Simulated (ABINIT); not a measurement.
**A GW run on SnS2 (Berndtite-2T) in ABINIT, with inputs changed**

A base run on SnS2 (Berndtite-2T), then changed inputs.

Program: ABINIT 10.8.3. Level of theory: PBEsol and many-body steps on it, plane waves. Results are calculated unless marked as measured.

The database entry behind the starting cell differs from later determinations by our own check (c about 0.5 % short), so it need not match the best structure at ambient conditions.

## Step 1: The structure

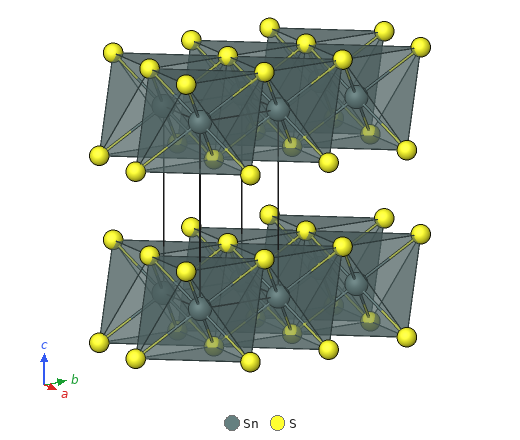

The starting structure, seen slightly off an axis (tin teal, sulfur yellow). 1×2×1 cells are drawn. Some periodic images of atoms are drawn too.

The cell and positions come from the Crystallography Open Database and are kept as given unless a step says otherwise.

## Step 2: Screening, 3×3×2 mesh, 106 bands, screening to 152.4 eV

This step: ABINIT 10.8.3; RPA screening on PBEsol, plane waves, norm-conserving pseudopotentials.

The RPA dielectric matrix is built and inverted for each q.

run.abi reads:

```
acell 3*1.0 Angstrom
rprim 
  3.639000000016 -0.000000000004 0.000000000000
  -1.819500000005 3.151466444388 0.000000000000
  0.000000000000 0.000000000000 5.868000000000
ntypat 2
znucl 50 16
natom 3
typat 1 2 2
xred 
  0.000000000000 0.000000000000 0.000000000000
  0.333333333333 0.666666666667 0.250000000000
  0.666666666667 0.333333333333 0.750000000000
pp_dirpath "pseudos"
pseudos "Sn.upf, S.upf"
ecut 32
ngkpt 3 3 2
nshiftk 1
shiftk 0 0 0
kptopt 1
chksymbreak 0
istwfk *1
occopt 1
irdwfk 1
optdriver 3
nband 106
ecuteps 5.6
inclvkb 2
awtr 1
symchi 1
indata_prefix "in"
outdata_prefix "out"
tmpdata_prefix "tmp"
```

Started as:

```console
$ OMP_NUM_THREADS=1 mpirun -n 4 abinit run.abi > log
```

The program printed:

```text
.Version 10.8.3 of ABINIT. v10.8.2 released Aug 2026.

 Symmetries : space group P-3 m 1 (#164); Bravais hP (primitive hexag.)
[... echo of the input left out ...]
== DATASET  1 ==================================================================
-   mpi_nproc: 4, omp_nthreads: 1 (-1 if OMP is not activated)

--- !DatasetInfo
iteration_state: {dtset: 1, }
dimensions: {natom: 3, nkpt: 6, mband: 106, nsppol: 1, nspinor: 1, nspden: 1, mpw: 3959, }
cutoff_energies: {ecut:  32.0, pawecutdg:  -1.0, }
electrons: {nelect:   2.60000000E+01, charge:   0.00000000E+00, occopt:   1.00000000E+00, tsmear:   1.00000000E-02, }

 SCREENING: Calculation of the susceptibility and dielectric matrices

 Based on a program developped by R.W. Godby, V. Olevano, G. Onida, and L. Reining.
 Incorporated in ABINIT by V. Olevano, G.-M. Rignanese, and M. Torrent.
.Using double precision arithmetic ; gwpc =  8

[... cell and pseudopotentials left out ...]
--------------------------------------------------------------------------------

 ==== K-mesh for the wavefunctions ====
 Number of points in the irreducible wedge :     6
[... list of points left out ...]
 Together with 12 symmetry operations and time-reversal symmetry
 yields    18 points in the full Brillouin Zone.

 ==== Q-mesh for the screening function ====
 Number of points in the irreducible wedge :     6
[... list of points left out ...]
 Together with 12 symmetry operations and time-reversal symmetry
 yields    18 points in the full Brillouin Zone.

 setmesh: FFT mesh size selected  =    24x   24x   40
          total number of points  =        23040

 vcoul_init : cutoff-mode = AUXILIARY_FUNCTION
 q-points for optical limit:   1
     1)      0.000010    0.000020    0.000030

- screening: taking advantage of time-reversal symmetry
- Maximum band index for partially occupied states nbvw = 13
- Remaining bands to be divided among processors   nbcw = 93
- Number of bands treated by each node ~23

 Number of electrons calculated from density =   26.0000; Expected =   26.0000
 average of density, n =  0.057252
 r_s =    1.6096
 omega_plasma =   23.0808 [eV]

 calculating chi0 at frequencies [eV] :
  1    0.000000E+00    0.000000E+00
  2    0.000000E+00    2.308084E+01

--------------------------------------------------------------------------------
  q-point number  1        q = ( 0.000000, 0.000000, 0.000000) [r.l.u.]
--------------------------------------------------------------------------------
[... chi0 elements left out ...]
 For q-point:  0.000010 0.000020 0.000030
  dielectric constant =  11.8257
  dielectric constant without local fields =  13.7176

  Average fulfillment of the sum rule on Im[epsilon] for q-point    1 :     74.89  [%]
[... wings left out ...]
  q-point number  2        q = ( 0.333333, 0.000000, 0.000000) [r.l.u.]
--------------------------------------------------------------------------------
[... chi0 elements left out ...]
  Average fulfillment of the sum rule on Im[epsilon] for q-point    2 :     82.37  [%]

 [... 4 further q-points ...]
```

Wall time 16 s (4 MPI ranks of Arm Neoverse V1, shared host); peak memory 0.67 GiB.

Numbers from this step:

* ε∞ with local fields, on this mesh, along the program's q direction: 11.83
* the same without local fields: 13.72
* plasma frequency: 23.08 eV
* plane waves in the screening matrix: 287

Local fields lower ε∞ by 14 %. On a Γ-centred mesh this coarse the value itself is usually too large, while a short band sum pulls it down.

## Step 3: Base

The self-energy is evaluated for the states that the input lists, and the levels follow from it, in one-shot runs by the linearised quasiparticle equation.

This step: G0W0 on PBEsol, plane waves, norm-conserving pseudopotentials.

run.abi: that of step 2 with these lines changed.

```diff
@@ -24,8 +24,17 @@
 irdwfk 1
-optdriver 3
+optdriver 4
 nband 106
+gwcalctyp 0
+ecutsigx 32
+symsigma 1
+nkptgw 2
+kptgw 
+  0.0000000000 0.0000000000 0.0000000000
+  0.3333333333 0.0000000000 0.5000000000
+bdgw 
+  11 15
+  12 15
 ecuteps 5.6
-inclvkb 2
-awtr 1
-symchi 1
+irdscr 1
+ppmodel 1
 indata_prefix "in"
```

The program printed:

```text
.Version 10.8.3 of ABINIT. v10.8.2 released Aug 2026.

 Symmetries : space group P-3 m 1 (#164); Bravais hP (primitive hexag.)
[... echo of the input left out ...]
== DATASET  1 ==================================================================
-   mpi_nproc: 4, omp_nthreads: 1 (-1 if OMP is not activated)

--- !DatasetInfo
iteration_state: {dtset: 1, }
dimensions: {natom: 3, nkpt: 6, mband: 106, nsppol: 1, nspinor: 1, nspden: 1, mpw: 3959, }
cutoff_energies: {ecut:  32.0, pawecutdg:  -1.0, }
electrons: {nelect:   2.60000000E+01, charge:   0.00000000E+00, occopt:   1.00000000E+00, tsmear:   1.00000000E-02, }

 SIGMA: Calculation of the GW corrections

 Based on a program developped by R.W. Godby, V. Olevano, G. Onida, and L. Reining.
 Incorporated in ABINIT by V. Olevano, G.-M. Rignanese, and M. Torrent.
.Using double precision arithmetic ; gwpc =  8

[... cell and pseudopotentials left out ...]
--------------------------------------------------------------------------------

 ==== K-mesh for the wavefunctions ====
 Number of points in the irreducible wedge :     6
[... list of points left out ...]
 Together with 12 symmetry operations and time-reversal symmetry
 yields    18 points in the full Brillouin Zone.

 ==== Q-mesh for screening function ====
 Number of points in the irreducible wedge :     6
[... list of points left out ...]
 Together with 12 symmetry operations and time-reversal symmetry
 yields    18 points in the full Brillouin Zone.

 vcoul_init : cutoff-mode = AUXILIARY_FUNCTION
 q-points for optical limit:   1
     1)      0.000010    0.000020    0.000030
 setmesh: FFT mesh size selected  =    32x   32x   60
          total number of points  =        61440

 Number of electrons calculated from density =   26.0000; Expected =   26.0000
 average of density, n =  0.057252
 r_s =    1.6096
 omega_plasma =   23.0808 [eV]

 === KS Band Gaps ===
  >>>> For spin  1
   Minimum direct gap =   1.8449 [eV], located at k-point      :   0.0000  0.0000  0.0000
   Fundamental gap    =   1.8059 [eV], Top of valence bands at :   0.0000  0.0000  0.0000
                                       Bottom of conduction at :   0.3333  0.0000  0.5000
 SIGMA fundamental parameters:
 PLASMON POLE MODEL  1
 number of plane-waves for SigmaX                 3959
 number of plane-waves for SigmaC and W            287
 number of plane-waves for wavefunctions          3959
 number of bands                                   106
 number of independent spin polarizations            1
 number of spinorial components                      1
 number of k-points in IBZ                           6
 number of q-points in IBZ                           6
 number of symmetry operations                      12
 number of k-points in BZ                           18
 number of q-points in BZ                           18
 number of frequencies for dSigma/dE                 9
 frequency step for dSigma/dE [eV]                0.25
 number of omega for Sigma on real axis              0
 max omega for Sigma on real axis  [eV]           0.00
 zcut for avoiding poles [eV]                     0.10

 EPSILON^-1 parameters (SCR file):
 dimension of the eps^-1 matrix on file            287
 dimension of the eps^-1 matrix used               287
 number of plane-waves for wavefunctions          3959
 number of bands                                   106
 number of q-points in IBZ                           6
 number of frequencies                               2
 number of real frequencies                          1
 number of imag frequencies                          1

 matrix elements of self-energy operator (all in [eV])

 Perturbative Calculation

--- !SelfEnergy_ee
iteration_state: {dtset: 1, }
kpoint     : [   0.000,    0.000,    0.000, ]
spin       : 1
KS_gap     :    1.845
QP_gap     :    2.676
Delta_QP_KS:    0.832
data: !SigmaeeData |
     Band     E0 <VxcDFT>   SigX SigC(E0)      Z dSigC/dE  Sig(E)    E-E0       E
       11   3.353 -13.412 -15.950   2.205   0.767  -0.304 -13.667  -0.256   3.098
       12   3.353 -13.412 -15.950   2.205   0.767  -0.304 -13.667  -0.256   3.098
       13   3.750 -13.333 -16.054   2.149   0.768  -0.301 -13.773  -0.440   3.310
       14   5.595 -12.676  -8.621  -3.561   0.793  -0.261 -12.284   0.391   5.986
       15   7.258 -10.749  -6.339  -3.987   0.805  -0.242 -10.409   0.340   7.599

--- !SelfEnergy_ee
iteration_state: {dtset: 1, }
kpoint     : [   0.333,    0.000,    0.500, ]
spin       : 1
KS_gap     :    2.362
QP_gap     :    3.042
Delta_QP_KS:    0.680
data: !SigmaeeData |
     Band     E0 <VxcDFT>   SigX SigC(E0)      Z dSigC/dE  Sig(E)    E-E0       E
       12   2.644 -12.517 -15.358   2.333   0.768  -0.302 -12.907  -0.391   2.253
       13   3.193 -13.144 -15.758   2.214   0.768  -0.303 -13.450  -0.306   2.887
       14   5.556 -12.438  -8.710  -3.256   0.791  -0.264 -12.065   0.373   5.929
       15   8.597 -10.822  -6.237  -4.110   0.800  -0.251 -10.442   0.380   8.977

== END DATASET(S) ==============================================================
================================================================================

 -outvars: echo values of variables after computation  --------
           etotal      0.0000000000E+00
            nband         106
             nkpt           6
          spgroup         164
 [... the other variables as echoed above ...]

 Calculation completed.
```

Run time: 11 s. Hardware: 4 MPI ranks; peak memory 0.67 GiB; 45 s of CPU time.

Numbers from this step:

- G0W0 gap on the points computed: 2.619 eV
- starting gap on the mesh: 1.806 eV
- k of the valence top: 0, 0, 0
- k of the conduction bottom: 0.3333, 0, 0.5
- Z at the valence top: 0.768
- Z at the conduction bottom: 0.791
- least direct G0W0 gap on the computed points: 2.676 eV

The gap on the mesh goes from 1.81 eV to 2.62 eV, a correction of +0.81 eV.

## Step 4: Coulomb singularity

run.abi: that of step 3 with these lines changed.

```diff
@@ -39,2 +39,3 @@
 ppmodel 1
+gw_icutcoul 0
 indata_prefix "in"
```

The program printed:

```text
.Version 10.8.3 of ABINIT. v10.8.2 released Aug 2026.

 Symmetries : space group P-3 m 1 (#164); Bravais hP (primitive hexag.)
[... echo of the input left out ...]
== DATASET  1 ==================================================================
-   mpi_nproc: 4, omp_nthreads: 1 (-1 if OMP is not activated)

--- !DatasetInfo
iteration_state: {dtset: 1, }
dimensions: {natom: 3, nkpt: 6, mband: 106, nsppol: 1, nspinor: 1, nspden: 1, mpw: 3959, }
cutoff_energies: {ecut:  32.0, pawecutdg:  -1.0, }
electrons: {nelect:   2.60000000E+01, charge:   0.00000000E+00, occopt:   1.00000000E+00, tsmear:   1.00000000E-02, }

 SIGMA: Calculation of the GW corrections

 Based on a program developped by R.W. Godby, V. Olevano, G. Onida, and L. Reining.
 Incorporated in ABINIT by V. Olevano, G.-M. Rignanese, and M. Torrent.
.Using double precision arithmetic ; gwpc =  8

[... cell and pseudopotentials left out ...]
--------------------------------------------------------------------------------

 ==== K-mesh for the wavefunctions ====
 Number of points in the irreducible wedge :     6
[... list of points left out ...]
 Together with 12 symmetry operations and time-reversal symmetry
 yields    18 points in the full Brillouin Zone.

 ==== Q-mesh for screening function ====
 Number of points in the irreducible wedge :     6
[... list of points left out ...]
 Together with 12 symmetry operations and time-reversal symmetry
 yields    18 points in the full Brillouin Zone.

 === Spherical cutoff ===

  Cutoff radius .........    12.4965 [Bohr]
  Volume of the sphere ..    8174.36 [Bohr^3]
 q-points for optical limit:   1
     1)      0.000010    0.000020    0.000030
 setmesh: FFT mesh size selected  =    32x   32x   60
          total number of points  =        61440

[...]
number of omega for Sigma on real axis              0
 max omega for Sigma on real axis  [eV]           0.00
 zcut for avoiding poles [eV]                     0.10

 EPSILON^-1 parameters (SCR file):
 dimension of the eps^-1 matrix on file            287
 dimension of the eps^-1 matrix used               287
 number of plane-waves for wavefunctions          3959
 number of bands                                   106
 number of q-points in IBZ                           6
 number of frequencies                               2
 number of real frequencies                          1
 number of imag frequencies                          1

 matrix elements of self-energy operator (all in [eV])

 Perturbative Calculation

--- !SelfEnergy_ee
iteration_state: {dtset: 1, }
kpoint     : [   0.000,    0.000,    0.000, ]
spin       : 1
KS_gap     :    1.845
QP_gap     :    2.740
Delta_QP_KS:    0.895
data: !SigmaeeData |
     Band     E0 <VxcDFT>   SigX SigC(E0)      Z dSigC/dE  Sig(E)    E-E0       E
       11   3.353 -13.412 -16.357   2.381   0.769  -0.300 -13.846  -0.434   2.919
       12   3.353 -13.412 -16.357   2.381   0.769  -0.300 -13.846  -0.434   2.919
       13   3.750 -13.333 -16.198   2.105   0.773  -0.294 -13.921  -0.588   3.162
[...]
--- !SelfEnergy_ee
iteration_state: {dtset: 1, }
kpoint     : [   0.333,    0.000,    0.500, ]
spin       : 1
KS_gap     :    2.362
QP_gap     :    3.121
Delta_QP_KS:    0.759
data: !SigmaeeData |
     Band     E0 <VxcDFT>   SigX SigC(E0)      Z dSigC/dE  Sig(E)    E-E0       E
[...]
14   5.556 -12.438  -8.778  -3.305   0.792  -0.263 -12.157   0.282   5.837
       15   8.597 -10.822  -6.290  -4.190   0.798  -0.253 -10.549   0.273   8.870

== END DATASET(S) ==============================================================
================================================================================

 -outvars: echo values of variables after computation  --------
           etotal      0.0000000000E+00
            nband         106
             nkpt           6
          spgroup         164
 [... the other variables as echoed above ...]

 Calculation completed.
```

The job ended after 11 s (4 MPI ranks; peak memory 0.67 GiB).

This step gave:

| Property | Result |
| --- | --- |
| G0W0 gap on the points computed | 2.675 eV |
| starting gap on the mesh | 1.806 eV |
| k of the valence top | 0, 0, 0 |
| k of the conduction bottom | 0.3333, 0, 0.5 |
| Z at the valence top | 0.773 |
| Z at the conduction bottom | 0.792 |
| least direct G0W0 gap on the computed points | 2.74 eV |

Against G0W0 in ABINIT (3×3×2 mesh, 106 bands, screening to 152.4 eV, Godby-Needs plasmon pole), the gap moves by +0.056 eV.

## Step 5: Side by side

Times are wall times on 4 MPI ranks of Arm Neoverse V1, shared host, good to a factor of about two. A run's time includes the screening step that it read.

```
                run   mesh  bands  screening cutoff (eV)  DFT gap (eV)  gap on the mesh (eV)  direct (eV)  ε∞ used  time
               base  3×3×2    106                  152.4         1.806                 2.619        2.676    11.83  28 s
Coulomb singularity  3×3×2    106                  152.4         1.806                 2.675        2.740    11.83  28 s
```

## Step 6: Summary of results

```json
{
  "base": "2.619 eV",
  "Coulomb singularity": "2.675 eV",
  "known limits": "not at the basis limit; exchange with frozen shells missing; no spin-orbit coupling; coarse k mesh"
}
```

In words: Coulomb singularity: +0.056 eV against base (keys changed: gw_icutcoul). Bands and cutoff are finite, so the gap is not at the basis limit. The miss can reach some tenths of an eV and take either sign; the mesh is an error of its own. In the G0W0 runs levels were corrected at 2 k points alone, so a gap called «on the mesh» is the least over those, and an edge elsewhere would be missed. The 3×3×2 mesh is coarse for this cell, which bears on the long-range parts of exchange and screening. The norm-conserving file of at least one element keeps a d shell over frozen s and p shells of the same row. Exchange with those shells is missing from the self-energy, an error of 0.3 to 0.9 eV in cases checked, whose sign depends on which edge lies on those atoms. The many-body steps are scalar-relativistic: spin-orbit coupling is not in them.

[Paths, hosts, dates, memory and timing lines, banners, echoed tables and standing remarks are left out of the program output.]

[Logs are printed without paths, hosts, clocks, repeated set-up lines and the standing remarks that a program may print on its own settings, such as how far it seeks lower states.]

[Runs of the session that timed out or met a known fault of the program may be left out.]

[Hosts, paths, dates, database ids (printed as entryN), source tags and the programs' standing remarks are cut or masked in the printed files.]

[G0W0 gaps are taken among the corrected bands and points alone; a level outside them can change the order at an edge.]

[Where the unnamed code stands beside ABINIT at settings called matched, ABINIT's density can come from a denser mesh and the files from another edition; pairs whose starting gaps differed by over 0.03 eV were left out, so agreement reads better than it is.]
